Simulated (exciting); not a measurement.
# The Cl K absorption edge of NaCl from the Bethe–Salpeter equation

NaCl, cubic, space group Pm3̄m (No. 221); a = 2.860 Å. The absorbing Cl atom has eight Na at 2.48 Å and six Cl at 2.86 Å as nearest neighbours. The all-electron program exciting solved the Bethe–Salpeter equation for the Cl K edge on LDA bands, with 12 empty bands on 6 × 6 × 6 k-points and a Lorentzian half width of 0.45 eV. The legend names which part of the interaction between the excited electron and the core hole is kept.

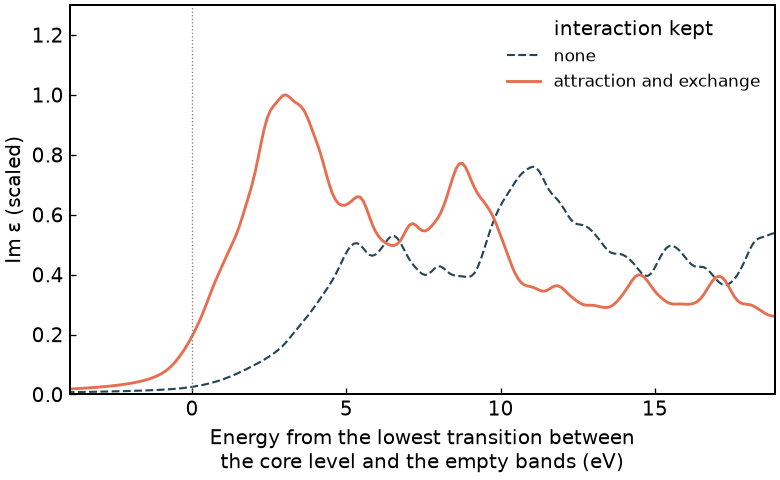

In the range drawn the curve without any interaction is highest at 11.0 eV, the one with the full interaction at 3.0 eV. Of the absorption drawn, the part below 3 eV rises from 4 to 20 %: the attraction between the electron and the hole moves weight down. The first bright line lies 0.4 eV below the plot's zero: there the electron is bound to the core hole, though the broadening merges the line with its neighbours. On 216 k-points such energies aren't converged. Leaving out the exchange part of the interaction changes the curve by at most 1 % of its height. NaCl normally takes another structure (Fm3̄m).

Unless a measurement is named, the values are calculated.

Measured cost of this study's runs, whether or not they are used above (exciting, LDA, LAPW, NaCl, 2 atoms), on shared hosts:

| run | k-mesh | empty bands | hardware | runs | wall time |
| --- | --- | --- | --- | --- | --- |
| SCF | 5×5×5 | – | 2 MPI ranks of Arm Neoverse V2 | 2 | 9 s each |
| core-level BSE | 6×6×6 | 12 | 2 MPI ranks of Arm Neoverse V2 | 1 | 16 min |
| independent-particle core spectrum, from stored matrix elements | 6×6×6 | 12 | 2 threads of Arm Neoverse V2 | 1 | 1.5 s |
| core-level BSE without exchange, from stored matrix elements | 6×6×6 | 12 | 2 threads of Arm Neoverse V2 | 1 | 1.8 min |

Each time is that of one step. Some steps read the files of earlier runs, which need not all be listed here.
